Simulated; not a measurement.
# Rb2CoF6 (Fm-3m): one cell, many starting occupations (series 2), part 4 of 4

Aim: start the open shells of Rb2CoF6 (Fm-3m) from different occupation matrices at one fixed cell, and see in which states the SCF ends. Cell and atoms stay fixed.

DFT PBE without U, plane waves, PAW. The steps go on from the part before.

### 5 Random orbitals: drawn by pairs, first filling

input.yaml reads:

```yaml
crystal:
  lattice:
    - [0.0, 4.22999968, 4.22999968]
    - [4.22999968, 0.0, 4.22999968]
    - [4.22999968, 4.22999968, 0.0]
  atoms:
    - { symbol: Rb, position: [0.25, 0.25, 0.25] }
    - { symbol: Rb, position: [0.75, 0.75, 0.75] }
    - { symbol: Co, position: [0.0, 0.0, 0.0], spin: 5.0 }
    - { symbol: F, position: [0.805, 0.195, 0.195] }
    - { symbol: F, position: [0.195, 0.805, 0.195] }
    - { symbol: F, position: [0.195, 0.805, 0.805] }
    - { symbol: F, position: [0.805, 0.195, 0.805] }
    - { symbol: F, position: [0.195, 0.195, 0.805] }
    - { symbol: F, position: [0.805, 0.805, 0.195] }
basis:
  ecutwfc: 420
  ecutrho_ratio: 4
kpoints:
  mp_grid: { grid: [4, 4, 4] }
hamiltonian:
  xc: pbe
  hubbard:
    sites:
      - { site: 2, l: d, u_eff: 0.0, starting_ns: [{ spin: up, occupation_matrix: s2up }, { spin: down, occupation_matrix: s2down }] }
    occupation_matrices:
      s2up:
        matrix:
          - [0.97, 0.0, 0.0, 0.0, 0.0]
          - [0.0, 0.97, 0.0, 0.0, 0.0]
          - [0.0, 0.0, 0.97, 0.0, 0.0]
          - [0.0, 0.0, 0.0, 0.97, 0.0]
          - [0.0, 0.0, 0.0, 0.0, 0.97]
      s2down:
        matrix:
          - [0.02, 0.0, 0.0, 0.0, 0.0]
          - [0.0, 0.02, 0.0, 0.0, 0.0]
          - [0.0, 0.0, 0.02, 0.0, 0.0]
          - [0.0, 0.0, 0.0, 0.02, 0.0]
          - [0.0, 0.0, 0.0, 0.0, 0.02]
    ns_hold: until_converged
scf:
  occupations: { method: gaussian, width: 0.05 }
  lower_state_search: "off"
  max_iter: 150
output:
  forces: true
  stress: true
  eigenvalues: true
  populations: true
  hubbard: { sites: [{ site: 2, l: d }] }
magnetization:
  spin_polarized: true
```

At this filling each channel is wholly full or empty, so no choice of orbitals remains. The typed matrices put 0.97 on the chosen orbitals and 0.02 on the others, and are held until the SCF converges, then released.

Launch:

```
$ dft run input.yaml --threads 4 --pin off --max-ram 6144MiB --backend cpu --events-out ev --progress --plain --runs-dir out
```

Output:

```text
Warning: RAYON_NUM_THREADS=4 ignored (pool sized by the plan → 4); use --threads N
Rb: projections on atomic orbitals take those of the free atom [Ar 3d10] 4s2 4p6 5s1, of charge +0.00 (hamiltonian.pseudopotentials.projection_atoms); the dataset's partial waves leave at most 2.5e-6 of an orbital's norm unspanned inside its sphere
Co: projections on atomic orbitals take those of the free atom [Ne] 3s2 3p6 3d7 4s2, of charge +0.00 (hamiltonian.pseudopotentials.projection_atoms); the dataset's partial waves leave at most 1.4e-6 of an orbital's norm unspanned inside its sphere
F: projections on atomic orbitals take those of the free atom [He] 2s2 2p5, of charge +0.00 (hamiltonian.pseudopotentials.projection_atoms); the dataset's partial waves leave at most 1.6e-8 of an orbital's norm unspanned inside its sphere
Engine: dft, aarch64-unknown-linux-gnu
Pseudopotentials: kind: paw
Pseudopotential: Rb, paw, valence charge 9, recommended cutoff 420 eV (normal), Rb.paw
Pseudopotential: Co, paw, valence charge 17, recommended cutoff 420 eV (normal), Co.paw
Pseudopotential: F, paw, valence charge 7, recommended cutoff 420 eV (normal), F.paw
Functional definition: PBE
  parameter kappa = 0.804
  parameter beta = 0.06672455060314922
  exchange = pbe_x(kappa = kappa, mu = beta*pi^2/3)
  correlation = pbe_c(beta = beta)
Crystal: 9 atoms, lattice volume = 151.374 Å³
Basis set: ecut = 420 eV, 2891 PW (Γ), exchange–correlation on 80×80×80 points (8 copies of the dense FFT grid, shifted against one another)
Bands: 50, of which v1, the nominal top of the filled ones, is band 39 counted from 1 (38 counted from 0)
Symmetry: 48 space group operations
Space group: Fm-3m (ITA 225), of the structure as read, at distance tolerance 5.3e-5 Å
Magnetic group: BNS 225.116 (UNI 1618), of the structure as read, at distance tolerance 5.3e-5 Å
k-points: 8 of 64
Non-local potential: Rb, projectors of the file, l = 0: 3, l = 1: 2, l = 2: 2
Non-local potential: Co, projectors of the file, l = 0: 3, l = 1: 2, l = 2: 3, l = 3: 1
Non-local potential: F, projectors of the file, l = 0: 2, l = 1: 2, l = 2: 1
PAW form: soft (Blöchl's): semilocal exchange-correlation on the pseudo side does not see the compensation charge
PAW one-centre angular grid: Rb, 110 points (default); XC on 64 Gauss nodes
PAW one-centre angular grid: Co, 590 points (default); XC on 64 Gauss nodes
PAW one-centre angular grid: F, 110 points (default); XC on 64 Gauss nodes
Initial density: superposition of atomic densities (chi_scale 0.1, normalization cell, long waves kept (reshape's long-wave potential 0.00 eV rms))
Starting moments: Σ|m| = 5 μB on 1 of 9 sites
Initial wavefunctions: pseudopotential atomic-orbital guess
Functional: x = pbe(κ = 0.804, μ = 0.2195149727645171), c = pbe(β = 0.06672455060314922)
SCF iter   1: F=—  HF=-16501.966470 eV  |F-HF|=—  |Δ(HF+E_count)|=         —  Δρ=4.32e-2 (↑3.20e-2 ↓4.32e-2)  dr2=9.46e0  dr2_m=3.35e-1  M=5.000 μB ∫|m|=5.000 μB  β_m=0.30  ethr=3.10e-3  ⟨swp⟩=9.1  Hψ=3818  notcnv=0  defer=2
preconditioner: auto → Resta (q_TF=auto, 2.438 Å⁻¹)  ε∞=3.4  [insulator: Δε(μ)=3.314 eV  Ē_g=15.719 eV  σ=0.050 eV  W_gap=1.00  n_scr=26 (ndim 8)  ℏωp=24.3 eV  f_vac=0.138  D(μ)=0.00/eV (n_scr^D=0)  ε∞_Penn≈3.4]
spin=Collinear: Resta preconditioning applied to the charge; magnetization (m = ρ↑ − ρ↓) channel mixes plain (no charge-response kernel on spin).
SCF iter   2: F=—  HF=-16500.514175 eV  |F-HF|=—  |Δ(HF+E_count)|=    1.45e0  Δρ=2.55e-2 (↑1.87e-2 ↓2.55e-2)  dr2=4.17e0  dr2_m=1.87e-1  M=5.000 μB ∫|m|=5.000 μB  β_m=0.30  ethr=3.10e-3  ⟨swp⟩=2.6  Hψ=1406  notcnv=0  defer=90
SCF iter   3: F=—  HF=-16499.509243 eV  |F-HF|=—  |Δ(HF+E_count)|=    1.00e0  Δρ=1.33e-2 (↑1.33e-2 ↓1.14e-2)  dr2=7.48e-1  dr2_m=1.06e-1  M=5.000 μB ∫|m|=5.000 μB  β_m=0.30  ethr=3.10e-3  ⟨swp⟩=3.9  Hψ=1481  notcnv=0  defer=90
SCF iter   4: F=—  HF=-16499.344430 eV  |F-HF|=—  |Δ(HF+E_count)|=   1.65e-1  Δρ=9.06e-3 (↑9.06e-3 ↓7.14e-3)  dr2=1.26e-1  dr2_m=5.68e-2  M=5.000 μB ∫|m|=5.000 μB  β_m=0.30  ethr=9.72e-4  ⟨swp⟩=3.9  Hψ=1470  notcnv=0  defer=90
SCF iter   5: F=—  HF=-16499.369022 eV  |F-HF|=—  |Δ(HF+E_count)|=   2.46e-2  Δρ=5.97e-3 (↑3.86e-3 ↓5.97e-3)  dr2=2.21e-2  dr2_m=2.87e-2  M=5.000 μB ∫|m|=5.000 μB  β_m=0.30  ethr=1.64e-4  ⟨swp⟩=2.2  Hψ=1482  notcnv=0  defer=97
SCF iter   6: F=—  HF=-16499.383181 eV  |F-HF|=—  |Δ(HF+E_count)|=   1.42e-2  Δρ=3.98e-3 (↑3.04e-3 ↓3.98e-3)  dr2=5.55e-3  dr2_m=1.59e-2  M=5.000 μB ∫|m|=5.000 μB  β_m=0.30  ethr=2.87e-5  ⟨swp⟩=2.4  Hψ=1180  notcnv=0  defer=97
SCF iter   7: F=—  HF=-16499.392291 eV  |F-HF|=—  |Δ(HF+E_count)|=   9.11e-3  Δρ=2.58e-3 (↑2.58e-3 ↓2.57e-3)  dr2=1.43e-3  dr2_m=8.91e-3  M=5.000 μB ∫|m|=5.000 μB  β_m=0.30  ethr=7.21e-6  ⟨swp⟩=2.3  Hψ=1274  notcnv=0  defer=97
SCF iter   8: F=—  HF=-16499.397878 eV  |F-HF|=—  |Δ(HF+E_count)|=   5.59e-3  Δρ=1.89e-3 (↑1.84e-3 ↓1.89e-3)  dr2=1.48e-4  dr2_m=4.78e-3  M=5.000 μB ∫|m|=5.000 μB  β_m=0.30  ethr=1.86e-6  ⟨swp⟩=2.0  Hψ=1256  notcnv=0  defer=97
Mixer restart at iter 8: flushing history
spin-set hold released at iteration 8 (site moments contracting): the magnetisation degrees of freedom join the quasi-Newton model from the next iteration; the mixer history was flushed
SCF iter   9: F=—  HF=-16499.400263 eV  |F-HF|=—  |Δ(HF+E_count)|=   2.38e-3  Δρ=1.42e-3 (↑1.37e-3 ↓1.42e-3)  dr2=5.86e-5  dr2_m=2.67e-3  M=5.000 μB ∫|m|=5.000 μB  β_m=0.65  ethr=1.92e-7  ⟨swp⟩=2.0  Hψ=1295  notcnv=0  defer=97
[... 18 lines left out ...]
SCF iter  27: F=—  HF=-16514.276123 eV  |F-HF|=—  |Δ(HF+E_count)|=   9.78e-1  Δρ=8.87e-2 (↑5.87e-2 ↓8.87e-2)  dr2=4.33e0  dr2_m=4.93e0  M=1.000 μB ∫|m|=1.206 μB  β_m=0.68  ethr=9.90e-12  ⟨swp⟩=9.0  Hψ=5418  notcnv=0  defer=70
SCF iter  28: F=—  HF=-16513.284486 eV  |F-HF|=—  |Δ(HF+E_count)|=   9.92e-1  Δρ=3.01e-2 (↑3.01e-2 ↓2.86e-2)  dr2=1.47e0  dr2_m=8.36e-1  M=1.000 μB ∫|m|=1.110 μB  β_m=0.67  ethr=9.90e-12  ⟨swp⟩=8.9  Hψ=5372  notcnv=0  defer=70
SCF iter  29: F=—  HF=-16512.936247 eV  |F-HF|=—  |Δ(HF+E_count)|=   3.48e-1  Δρ=1.37e-2 (↑6.18e-3 ↓1.37e-2)  dr2=3.50e-1  dr2_m=4.52e-2  M=1.000 μB ∫|m|=1.054 μB  β_m=0.84  ethr=9.90e-12  ⟨swp⟩=8.2  Hψ=5102  notcnv=0  defer=70
SCF iter  30: F=—  HF=-16512.916128 eV  |F-HF|=—  |Δ(HF+E_count)|=   2.01e-2  Δρ=4.37e-3 (↑1.26e-3 ↓4.37e-3)  dr2=2.99e-2  dr2_m=4.81e-3  M=1.000 μB ∫|m|=1.041 μB  β_m=0.82  ethr=9.90e-12  ⟨swp⟩=7.4  Hψ=4578  notcnv=0  defer=70
SCF iter  31: F=—  HF=-16512.915619 eV  |F-HF|=—  |Δ(HF+E_count)|=   5.09e-4  Δρ=1.67e-3 (↑6.79e-4 ↓1.67e-3)  dr2=5.85e-3  dr2_m=3.94e-4  M=1.000 μB ∫|m|=1.043 μB  β_m=0.91  ethr=9.90e-12  ⟨swp⟩=6.0  Hψ=3566  notcnv=0  defer=70
SCF iter  32: F=—  HF=-16512.914976 eV  |F-HF|=—  |Δ(HF+E_count)|=   6.44e-4  Δρ=5.41e-5 (↑5.41e-5 ↓5.14e-5)  dr2=1.44e-5  dr2_m=4.84e-7  M=1.000 μB ∫|m|=1.044 μB  β_m=0.93  ethr=9.90e-12  ⟨swp⟩=6.0  Hψ=3056  notcnv=0  defer=70
SCF iter  33: F=—  HF=-16512.914964 eV  |F-HF|=—  |Δ(HF+E_count)|=   1.14e-5  Δρ=2.38e-5 (↑2.38e-5 ↓2.13e-5)  dr2=2.39e-6  dr2_m=1.79e-8  M=1.000 μB ∫|m|=1.044 μB  β_m=0.97  ethr=9.90e-12  ⟨swp⟩=3.9  Hψ=2056  notcnv=0  defer=70
iter 34 met the thresholds in force, and the SCF goes on: an eigenvalue changes by 1.23 meV, over its tolerance of 0.50 meV (output.eigenvalues, Limitations)
SCF iter  34: F=-16512.914963 eV  HF=-16512.914963 eV  |F-HF|=1.01e-7  |Δ(HF+E_count)|=   1.01e-6  Δρ=3.97e-6 (↑3.97e-6 ↓3.14e-6)  dr2=9.35e-8  dr2_m=5.76e-10  M=1.000 μB ∫|m|=1.044 μB  β_m=0.98  ethr=9.90e-12  ⟨swp⟩=9.3  Hψ=4135  notcnv=0
SCF iter  35: F=-16512.914963 eV  HF=-16512.914963 eV  |F-HF|=3.22e-9  |Δ(HF+E_count)|=   6.15e-8  Δρ=9.99e-7 (↑9.31e-7 ↓9.99e-7)  dr2=6.49e-9  dr2_m=2.40e-11  M=1.000 μB ∫|m|=1.044 μB  ethr=9.90e-12  ⟨swp⟩=1.2  Hψ=2276  notcnv=0
SCF 1 converged in 35 iterations: F = -16512.914963 eV  dr2 = 6.49e-9
SCF converged after 35 iterations
an eigenvalue changed by more than its tolerance at an iteration that met the thresholds in force, so the SCF went on 1 time: the last check found none over its tolerance
Magnetization: 1.0000 μB (39.0000 up, 38.0000 down)
Absolute magnetization: 1.0472 μB (∫|ρ↑−ρ↓|, with the PAW one-centre terms)
Spin contamination: 0.0020 ħ² per cell (⟨S²⟩ above its minimum at these occupations)
Per-site moments (μB) at R_I (Å): [(0.002018071437739421, 1.2486527423504272), (0.0020180714377393194, 1.248652742350427), (0.6931713573631715, 0.6805011985199998), (0.029057580350660004, 0.6805011985199999), (0.02905758035065991, 0.6805011985199999), (0.02905758035065997, 0.6805011985199998), (0.029057580350659855, 0.6805011985199998), (0.029057580350659962, 0.6805011985199999), (0.02905758035065994, 0.6805011985199998)]
Free energy (F): -16512.914963 eV
Harris-Foulkes:  -16512.914963 eV  (|F-HF|=3.22e-9)
Internal energy: -16512.886300 eV  (E = F + TS)
E sigma→0 (E₀):  -16512.900631 eV
Entropy (-TS):   -0.028664 eV (-3.185 meV/atom)
Fermi energy:    3.633280 eV
--- Per-component energies (eV) ---
  E_band       = -915.027822
  E_kinetic    = 2091.724811
  E_local      = -12263.467635  (includes V_loc(G=0)·N_el)
  E_nonlocal   = 1237.202104
  E_hartree    = 5031.172193
  E_xc         = -903.711617
  E_vxc        = -1099.155964  (∫ρ·V_xc dr)
  E_paw        = -7947.091440  (= ΣΔE_a)
  E_vpaw       = -943.687664  (= ΣTr[D̂ρ^β])
  E_aug_tail   = 0.012310  (compensation charges beyond the density's cutoff)
  E_ewald      = -3758.727026
  E_smearing   = -0.028664  (= −TS)
  E_closure    = -0.000000  (closes the sum)
  Σ components = -16512.914963   (vs F -16512.914963, Δ=0.00e0)
--- Specified on-site occupations, and those of the state reported ---
  electrons in the specified blocks: 4.9500 specified, 6.9502 found
  site 2 (l=d) ↓: largest change of an orbital's occupation 0.7433; electrons 0.1000 specified, 3.1041 found; spectral distance 1.3990
  site 2 (l=d) ↑: largest change of an orbital's occupation 0.5376; electrons 4.8500 specified, 3.8461 found; spectral distance 0.7615
--- Forces (eV/Å), atoms counted from 1 ---
  atom   1  Rb    -0.00000000     0.00000000     0.00000000
  atom   2  Rb     0.00000000     0.00000000    -0.00000000
  atom   3  Co    -0.00000000     0.00000000    -0.00000000
  atom   4  F      5.43370035     0.00000000    -0.00000000
  atom   5  F     -0.00000000     5.43370035     0.00000000
  atom   6  F     -5.43370035     0.00000000     0.00000000
  atom   7  F     -0.00000000    -5.43370035    -0.00000000
  atom   8  F     -0.00000000    -0.00000000     5.43370035
  atom   9  F      0.00000000     0.00000000    -5.43370035
  max |Σ_I F_I| component: 3.55e-15 eV/Å
--- Stress (GPa, compression-positive) ---
       19.502469      -0.000000       0.000000
       -0.000000      19.502469       0.000000
        0.000000       0.000000      19.502469
  P = ⅓ Tr σ = 19.5025 GPa (195.025 kbar)
--- Band table (eV; the first three rows and the last of 16) ---
  k-point 0 ↑: bands = ["-93.3636", "-56.6605", "-56.6605", "-56.6605", "-21.2480", "-21.1118", "-20.0585", "-19.0259", "-19.0259", "-18.9774", "-18.9774", "-18.9774", "-5.5938", "-5.5938", "-5.5938", "-5.2540", "-5.2540", "-5.2540", "-3.1277", "-3.1277", "-2.7398", "-2.4971", "-2.4971", "-2.4971", "-1.3917", "-1.3917", "-1.3917", "0.2977", "0.2977", "0.2977", "0.5467", "0.5467", "0.5467", "1.2161", "1.2161", "1.2161", "2.8618", "2.8618", "2.8618", "6.3738", "6.3738", "8.7369", "11.0660", "11.0660", "11.9318", "11.9318", "11.9318", "14.0118", "14.0118", "14.0118"]
  k-point 1 ↑: bands = ["-93.3636", "-56.6605", "-56.6605", "-56.6605", "-21.2142", "-21.1197", "-20.0935", "-19.0290", "-19.0290", "-18.9788", "-18.9752", "-18.9752", "-5.5214", "-5.5214", "-5.4400", "-5.2729", "-5.2729", "-5.2239", "-3.1419", "-3.1419", "-2.6901", "-2.6183", "-2.5497", "-2.5497", "-1.4923", "-1.3694", "-1.3694", "0.2589", "0.2589", "0.3168", "0.3808", "0.5369", "0.5369", "1.1817", "1.1817", "1.1923", "2.8220", "2.8617", "2.8617", "6.3292", "6.3292", "9.3509", "11.4448", "11.4448", "11.6385", "12.3088", "12.3088", "13.6016", "13.7160", "13.7160"]
  k-point 2 ↑: bands = ["-93.3636", "-56.6605", "-56.6605", "-56.6605", "-21.1596", "-21.1466", "-20.1300", "-19.0318", "-19.0318", "-18.9802", "-18.9733", "-18.9733", "-5.4154", "-5.4154", "-5.3234", "-5.3234", "-5.2410", "-5.2162", "-3.1577", "-3.1577", "-2.8506", "-2.6023", "-2.6023", "-2.5467", "-1.5951", "-1.3477", "-1.3477", "0.2216", "0.2228", "0.2228", "0.3376", "0.5313", "0.5313", "1.1444", "1.1444", "1.1677", "2.7817", "2.8615", "2.8615", "6.2870", "6.2870", "10.3420", "11.1008", "12.1521", "12.1521", "12.5572", "12.5572", "13.1631", "13.4347", "13.4347"]
  k-point 7 ↓: bands = ["-92.4416", "-55.7668", "-55.7668", "-55.7668", "-21.1403", "-21.1403", "-20.1000", "-18.9805", "-18.9670", "-18.9191", "-18.9094", "-18.9094", "-5.4052", "-5.3582", "-5.3050", "-5.3050", "-5.1840", "-5.1239", "-3.0251", "-2.9683", "-2.5029", "-2.5029", "-2.4728", "-2.3869", "-1.4102", "-1.3825", "-1.3825", "0.3127", "0.3127", "0.3639", "0.3908", "0.3908", "0.5420", "1.1826", "1.2401", "1.2401", "3.5754", "3.5754", "3.6567", "6.4920", "6.6990", "11.0391", "11.3365", "11.3365", "12.3336", "12.3336", "12.6718", "13.4213", "13.6638", "13.8081"]
Occupation matrices written to <dir>
--- Löwdin populations: 9 sites ---
  site symbol       q [e]    m [muB]
     0     Rb      8.1483     0.0002
     1     Rb      8.1483     0.0002
     2     Co     15.4746     0.7277
     3      F      7.4996     0.0440
     4      F      7.4996     0.0440
     5      F      7.4996     0.0440
     6      F      7.4996     0.0440
     7      F      7.4996     0.0440
     8      F      7.4996     0.0440
  spilling = 0.003000 (of n_electrons = 77.000000)
--- Occupation matrices: 1 shell (run DFT+U table (all-electron-ortho-atomic); ε = 2.00e-2, provisional) ---
  Co2 d_3D: site group Oh (m-3m)
  Co2 d_3D up     Tr n = 3.8461  λ = 0.432 0.432 0.994 0.994 0.994  [2× z2 0.50 (Eg 1.00) Eg(1.00) | 3× xz 0.33 (T2g 1.00) T2g(1.00)]
  Co2 d_3D dn     Tr n = 3.1041  λ = 0.407 0.407 0.763 0.763 0.763  [2× z2 0.50 (Eg 1.00) Eg(1.00) | 3× xz 0.33 (T2g 1.00) T2g(1.00)]
  specified occupation → Co2 d_3D up: matrix, ‖Δ‖_F = 0.7615, Tr Δ = +1.0039, displaced = 0.5733, d_λ = 0.7615; orbital distance = 0.0000
  specified occupation → Co2 d_3D dn: matrix, ‖Δ‖_F = 1.3990, Tr Δ = -3.0041, displaced = 1.5021, d_λ = 1.3990; orbital distance = 0.0000
  Tr n, λ and their labels are of the run-group-symmetrised matrices; stabiliser: 48 of 96 elements of G0×{1,Θ} (closed), max defect 2.4e-15 at τ = 4.2e-3
```

Wall time 13 s (4 threads of Arm Neoverse V1, shared host); peak memory 0.59 GiB.

Result: no gap, pressure 19.5 GPa, moments in spheres Co 0.69 μB, largest force component 5.43 eV/Å, 48 symmetry operations imposed. The program reports that the typed filling wasn't kept.

The shells' filling, with natural orbitals sorted by occupation:

| shell | channel | electrons | over 0.8 | 0.2 to 0.8 | under 0.2 |
| --- | --- | --- | --- | --- | --- |
| Co 3d (atom 3) | up | 3.85 | 3 | 2 | 0 |
| Co 3d (atom 3) | down | 3.10 | 0 | 5 | 0 |

### 6 The states in order of energy

The summary covers parts 1 to 4.

Energies count from the lowest free state and have the smearing extrapolated to zero.

| start | energy (meV/atom) | gap (eV) | pressure (GPa) | largest moment (μB) | SCF cycles | time |
| --- | --- | --- | --- | --- | --- | --- |
| from atoms, default search (earlier series) | 0.0 | 0.15 | 19.6 | 0.71 | 23 | 22 s |
| random orbitals: fully mixed, one electron fewer | 0.0 | 0.15 | 19.6 | 0.71 | 56 | 87 s |
| random orbitals: drawn by pairs, first filling | 3.9 | metal | 19.5 | 0.69 | 35 | 13 s |
| random orbitals: single harmonics, first filling | 3.9 | metal | 19.5 | 0.69 | 34 | 12 s |
| random orbitals: single harmonics, second filling | 3.9 | metal | 19.5 | 0.69 | 30 | 15 s |

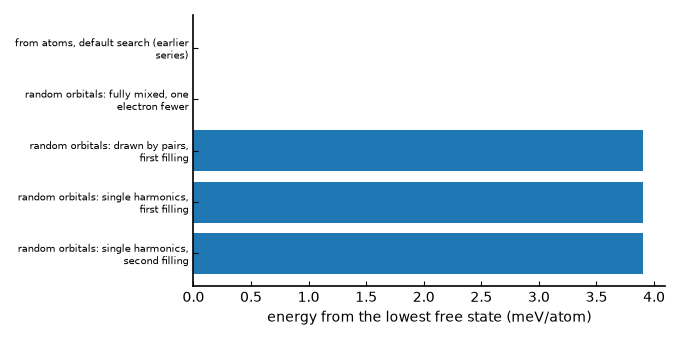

Energy of each end state.

The 5 free runs end at 2 energies more than 1 meV/atom apart (states closer than that can still differ), spread over 4 meV/atom; the lowest came from «from atoms, default search (earlier series)» and 1 more start. The run with the program's default settings reaches the lowest one found. Forces are 5.4 eV/Å or more in the runs compared: the fixed geometry is far from relaxed. The lowest state found need not be the ground state, and the geometry wasn't relaxed for any of them.
